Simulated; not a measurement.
**WB (doublet): B2PLYP, RPA-PBE over vertical spin and charge gaps, def2-SVP**

Aim: run WB (doublet) with these functionals over vertical spin and charge gaps, and hold them against the top wave-function level at the same points.

Program: an electronic-structure code, Gaussian basis. Level of theory: def2-SVP, all electrons in the functionals, frozen cores in the correlation of double hybrids and RPA. These are calculated values, not measurements.

To be run: B2PLYP, RPA-PBE, at charge 0, doublet; charge 0, quartet; charge 1, singlet; charge 1, triplet.

17 further runs of the same task are left out: 5 for a known fault of the program, 4 that didn't finish, 8 set aside as unsound or not needed. Runs told in other sessions of the task aren't counted.

### 1 The system

The geometry is a PBE0/def2-TZVP stationary point (not a proven minimum). No spin-orbit coupling is included. Elements past krypton take def2 core potentials.

2 atoms, charge 0, spin multiplicity 2.

Atoms are counted from 1 here; the program's logs count them from 0.

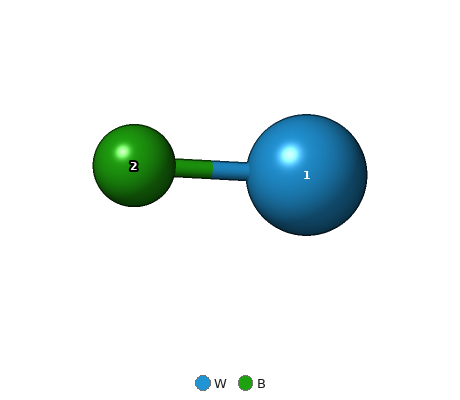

The geometry (tungsten blue, boron green); atoms are numbered from 1 in the order of the file.

No dispersion term is added.

The geometry shown and the zero of energy belong to the point charge 0, doublet. The yardstick, UCCSD(T), and other wave-function levels (R restricted, U unrestricted, valence and pair active spaces) come from earlier runs.

### 2 B2PLYP, charge 0, doublet

File in.yaml:

```yaml
crystal:
  periodic: [false, false, false]
  atoms:
    - {symbol: W, position_ang: [0.000000, 0.000000, 0.000000]}
    - {symbol: B, position_ang: [0.000000, 0.000000, 1.851934]}
basis:
  gaussian: {orbitals: def2-SVP}
magnetization: {spin_polarized: true, initial_magnetization: 1}
hamiltonian: {xc: {name: B2PLYP}}
correlation: {electrons: outside_noble_gas}
```

Command:

```sh
$ dft run in.yaml --threads 1 --pin off --events-out ev --progress --plain --max-ram 2393MiB
```

The program printed:

```text
Functional definition: B2PLYP
  name "B2PLYP"
  cite "Grimme, J. Chem. Phys. 124, 034108 (2006) doi:10.1063/1.2148954"
  cite "Becke, Phys. Rev. A 38, 3098 (1988) doi:10.1103/PhysRevA.38.3098"
  cite "Lee, Yang & Parr, Phys. Rev. B 37, 785 (1988) doi:10.1103/PhysRevB.37.785"
  parameter a = 0.53
  parameter c = 0.27
  exchange = (1 - a)*b88_x + a*exact_x
  correlation = (1 - c)*lyp_c + c*(mp2_os + mp2_ss)
463 factors; integrals over basis functions are off by at most 7.9e-4 eV
mean field evaluation 1: about -2479.6942 eV, gradient 2.9e1 eV
mean field evaluation 2: about -2479.8881 eV, gradient 2.9e1 eV
mean field evaluation 4: about -2484.2417 eV, gradient 6.4e0 eV
mean field evaluation 8: about -2484.6224 eV, gradient 8.6e-1 eV
mean field evaluation 16: about -2484.6857 eV, gradient 2.8e-2 eV
mean field evaluation 32: about -2485.2282 eV, gradient 2.4e-6 eV
mean field evaluation 64: about -2437.2572 eV, gradient 7.0e2 eV
mean field evaluation 96: about -2485.3684 eV, gradient 1.8e-5 eV
mean field evaluation 128: about -2485.3684 eV, gradient 1.6e-4 eV
mean field evaluation 160: about -2485.3684 eV, gradient 9.0e-4 eV
mean field evaluation 192: about -2484.7231 eV, gradient 4.9e0 eV
mean field evaluation 224: about -2484.6855 eV, gradient 9.1e-2 eV
mean field evaluation 256: about -2484.6864 eV, gradient 9.2e-2 eV
mean field evaluation 288: about -2485.2282 eV, gradient 5.8e-4 eV
mean field evaluation 320: about -2485.3061 eV, gradient 6.6e-1 eV
mean field evaluation 352: about -2485.2282 eV, gradient 3.0e-2 eV
mean field evaluation 384: about -2485.3683 eV, gradient 2.4e-2 eV
mean field evaluation 416: about -2485.2134 eV, gradient 9.9e-1 eV
mean field -2485.36838651 eV, -91.3356035611 hartree, gradient 4.5e-6 eV, S^2 1.944470; 20 other end points of the search recorded, 0 dependent functions left out
5 core orbitals not correlated: weight in the atoms' cores, before any rotation towards them, 0.998 or more for the frozen orbitals, at most 0.001 for the correlated occupied ones
reference -2485.36849771 eV, -91.3356076475 hartree; 5, 4 occupied and 36, 37 virtual orbitals, 463 factors
second order -7.82613015 eV of doubles, -0.00000000 eV of singles
Total energy: -2487.48155285 eV, -91.4132609916 hartree
```

Wall time 24 s (1 thread of AMD EPYC 9B14, shared host).

From the report: ⟨S²⟩ of the determinant 1.944 (pure doublet: 0.75). The determinant of B2PLYP (⟨S²⟩ 1.94) is far from a pure spin state, so its energy mixes those of several spin states; that is harmless only where they are near-degenerate.

### 3 B2PLYP, charge 0, quartet

Changes to in.yaml since step 2:

```diff
@@ -7,3 +7,3 @@
   gaussian: {orbitals: def2-SVP}
-magnetization: {spin_polarized: true, initial_magnetization: 1}
+magnetization: {spin_polarized: true, initial_magnetization: 3}
 hamiltonian: {xc: {name: B2PLYP}}
```

The command is unchanged.

The program printed:

```text
Functional definition: B2PLYP
  name "B2PLYP"
  cite "Grimme, J. Chem. Phys. 124, 034108 (2006) doi:10.1063/1.2148954"
  cite "Becke, Phys. Rev. A 38, 3098 (1988) doi:10.1103/PhysRevA.38.3098"
  cite "Lee, Yang & Parr, Phys. Rev. B 37, 785 (1988) doi:10.1103/PhysRevB.37.785"
  parameter a = 0.53
  parameter c = 0.27
  exchange = (1 - a)*b88_x + a*exact_x
  correlation = (1 - c)*lyp_c + c*(mp2_os + mp2_ss)
463 factors; integrals over basis functions are off by at most 7.9e-4 eV
mean field evaluation 1: about -2482.7876 eV, gradient 2.2e1 eV
mean field evaluation 2: about -2482.9532 eV, gradient 2.2e1 eV
mean field evaluation 4: about -2485.1487 eV, gradient 7.7e0 eV
mean field evaluation 8: about -2485.5311 eV, gradient 4.9e-1 eV
mean field evaluation 16: about -2485.5613 eV, gradient 2.5e-2 eV
mean field evaluation 32: about -2485.4621 eV, gradient 6.8e-1 eV
mean field evaluation 64: about -2485.5603 eV, gradient 9.2e-2 eV
mean field -2485.56130936 eV, -91.3426933449 hartree, gradient 5.1e-6 eV, S^2 3.875860; 6 other end points of the search recorded, 0 dependent functions left out
5 core orbitals not correlated: weight in the atoms' cores, before any rotation towards them, 0.998 or more for the frozen orbitals, at most 0.001 for the correlated occupied ones
reference -2485.56141964 eV, -91.3426973977 hartree; 6, 3 occupied and 35, 38 virtual orbitals, 463 factors
second order -7.56994450 eV of doubles, -0.00000000 eV of singles
Total energy: -2487.60530465 eV, -91.4178087866 hartree
```

Run time: 4.7 s. Hardware: 1 thread of AMD EPYC 9B14, shared host.

From the report: ⟨S²⟩ of the determinant 3.876 (pure quartet: 3.75).

From charge 0, doublet: -0.124 eV.

### 4 B2PLYP, charge 1, singlet

Changes to in.yaml since step 3:

```diff
@@ -7,3 +7,4 @@
   gaussian: {orbitals: def2-SVP}
-magnetization: {spin_polarized: true, initial_magnetization: 3}
+total_charge: 1
+magnetization: {spin_polarized: true, initial_magnetization: 0}
 hamiltonian: {xc: {name: B2PLYP}}
```

Launched as before.

The program printed:

```text
Functional definition: B2PLYP
  name "B2PLYP"
  cite "Grimme, J. Chem. Phys. 124, 034108 (2006) doi:10.1063/1.2148954"
  cite "Becke, Phys. Rev. A 38, 3098 (1988) doi:10.1103/PhysRevA.38.3098"
  cite "Lee, Yang & Parr, Phys. Rev. B 37, 785 (1988) doi:10.1103/PhysRevB.37.785"
  parameter a = 0.53
  parameter c = 0.27
  exchange = (1 - a)*b88_x + a*exact_x
  correlation = (1 - c)*lyp_c + c*(mp2_os + mp2_ss)
463 factors; integrals over basis functions are off by at most 7.9e-4 eV
mean field evaluation 1: about -2472.9276 eV, gradient 2.7e1 eV
mean field evaluation 2: about -2473.1502 eV, gradient 2.6e1 eV
mean field evaluation 4: about -2475.3160 eV, gradient 1.6e1 eV
mean field evaluation 8: about -2476.8545 eV, gradient 2.6e-1 eV
mean field evaluation 16: about -2476.8574 eV, gradient 7.3e-4 eV
mean field evaluation 32: about -2476.9089 eV, gradient 7.0e-1 eV
mean field evaluation 64: about -2477.6617 eV, gradient 1.2e-1 eV
mean field evaluation 96: about -2428.0011 eV, gradient 7.0e2 eV
mean field evaluation 128: about -2477.8383 eV, gradient 7.5e-2 eV
mean field evaluation 160: about -2477.6245 eV, gradient 4.5e-3 eV
mean field evaluation 192: about -2477.6690 eV, gradient 5.6e-1 eV
mean field evaluation 224: about -2477.5732 eV, gradient 3.6e0 eV
mean field evaluation 256: about -2477.7134 eV, gradient 1.6e-1 eV
mean field evaluation 288: about -2477.1943 eV, gradient 5.7e0 eV
mean field evaluation 320: about -2477.6245 eV, gradient 1.2e-2 eV
mean field evaluation 352: about -2477.2485 eV, gradient 6.3e0 eV
mean field evaluation 384: about -2477.6245 eV, gradient 1.1e-5 eV
mean field evaluation 416: about -2477.6235 eV, gradient 1.8e-1 eV
mean field evaluation 448: about -2476.3613 eV, gradient 8.8e0 eV
mean field evaluation 480: about -2477.8385 eV, gradient 6.3e-2 eV
mean field evaluation 512: about -2477.2446 eV, gradient 3.1e0 eV
mean field evaluation 544: about -2477.8351 eV, gradient 2.0e-1 eV
mean field -2477.83864439 eV, -91.0588906420 hartree, gradient 3.4e-6 eV, S^2 2.090856; 24 other end points of the search recorded, 0 dependent functions left out
5 core orbitals not correlated: weight in the atoms' cores, before any rotation towards them, 0.998 or more for the frozen orbitals, at most 0.001 for the correlated occupied ones
reference -2477.83876395 eV, -91.0588950358 hartree; 4, 4 occupied and 37, 37 virtual orbitals, 463 factors
second order -6.05360149 eV of doubles, -0.00000000 eV of singles
Total energy: -2479.47323635 eV, -91.1189607887 hartree
```

Run time: 30 s. Hardware: 1 thread of AMD EPYC 9B14, shared host.

From the report: ⟨S²⟩ of the determinant 2.091 (pure singlet: 0.00). The determinant of B2PLYP (⟨S²⟩ 2.09) is far from a pure spin state, so its energy mixes those of several spin states; that is harmless only where they are near-degenerate.

From charge 0, doublet: +8.008 eV.

### 5 B2PLYP, charge 1, triplet

Changes to in.yaml since step 4:

```diff
@@ -8,3 +8,3 @@
 total_charge: 1
-magnetization: {spin_polarized: true, initial_magnetization: 0}
+magnetization: {spin_polarized: true, initial_magnetization: 2}
 hamiltonian: {xc: {name: B2PLYP}}
```

Launched as before.

The program printed:

```text
Functional definition: B2PLYP
  name "B2PLYP"
  cite "Grimme, J. Chem. Phys. 124, 034108 (2006) doi:10.1063/1.2148954"
  cite "Becke, Phys. Rev. A 38, 3098 (1988) doi:10.1103/PhysRevA.38.3098"
  cite "Lee, Yang & Parr, Phys. Rev. B 37, 785 (1988) doi:10.1103/PhysRevB.37.785"
  parameter a = 0.53
  parameter c = 0.27
  exchange = (1 - a)*b88_x + a*exact_x
  correlation = (1 - c)*lyp_c + c*(mp2_os + mp2_ss)
463 factors; integrals over basis functions are off by at most 7.9e-4 eV
mean field evaluation 1: about -2474.4608 eV, gradient 2.5e1 eV
mean field evaluation 2: about -2474.6603 eV, gradient 2.5e1 eV
mean field evaluation 4: about -2477.8062 eV, gradient 3.5e0 eV
mean field evaluation 8: about -2477.9049 eV, gradient 4.3e-1 eV
mean field evaluation 16: about -2477.9593 eV, gradient 1.5e-1 eV
mean field evaluation 32: about -2477.9655 eV, gradient 3.0e-5 eV
mean field evaluation 64: about -2478.1703 eV, gradient 6.6e-6 eV
mean field evaluation 96: about -2467.5596 eV, gradient 4.2e1 eV
mean field evaluation 128: about -2478.1702 eV, gradient 2.2e-2 eV
mean field evaluation 160: about -2478.1666 eV, gradient 4.7e-1 eV
mean field evaluation 192: about -2477.0629 eV, gradient 8.4e-1 eV
mean field evaluation 224: about -2476.7126 eV, gradient 3.5e-1 eV
mean field evaluation 256: about -2477.7668 eV, gradient 3.1e-2 eV
mean field evaluation 288: about -2477.9655 eV, gradient 4.2e-4 eV
mean field evaluation 320: about -2476.9696 eV, gradient 6.5e0 eV
mean field evaluation 352: about -2478.1172 eV, gradient 3.3e-1 eV
mean field evaluation 384: about -2477.6307 eV, gradient 3.4e0 eV
mean field -2478.17034937 eV, -91.0710805752 hartree, gradient 6.1e-8 eV, S^2 3.007495; 20 other end points of the search recorded, 0 dependent functions left out
5 core orbitals not correlated: weight in the atoms' cores, before any rotation towards them, 0.998 or more for the frozen orbitals, at most 0.001 for the correlated occupied ones
reference -2478.17046785 eV, -91.0710849293 hartree; 5, 3 occupied and 36, 38 virtual orbitals, 463 factors
second order -5.49637517 eV of doubles, -0.00000000 eV of singles
Total energy: -2479.65448915 eV, -91.1256217060 hartree
```

Wall time 26 s (1 thread of AMD EPYC 9B14, shared host).

From the report: ⟨S²⟩ of the determinant 3.007 (pure triplet: 2.00). The determinant of B2PLYP (⟨S²⟩ 3.01) is far from a pure spin state, so its energy mixes those of several spin states; that is harmless only where they are near-degenerate.

From charge 0, doublet: +7.827 eV.

(Continued in part 2 of 2.)
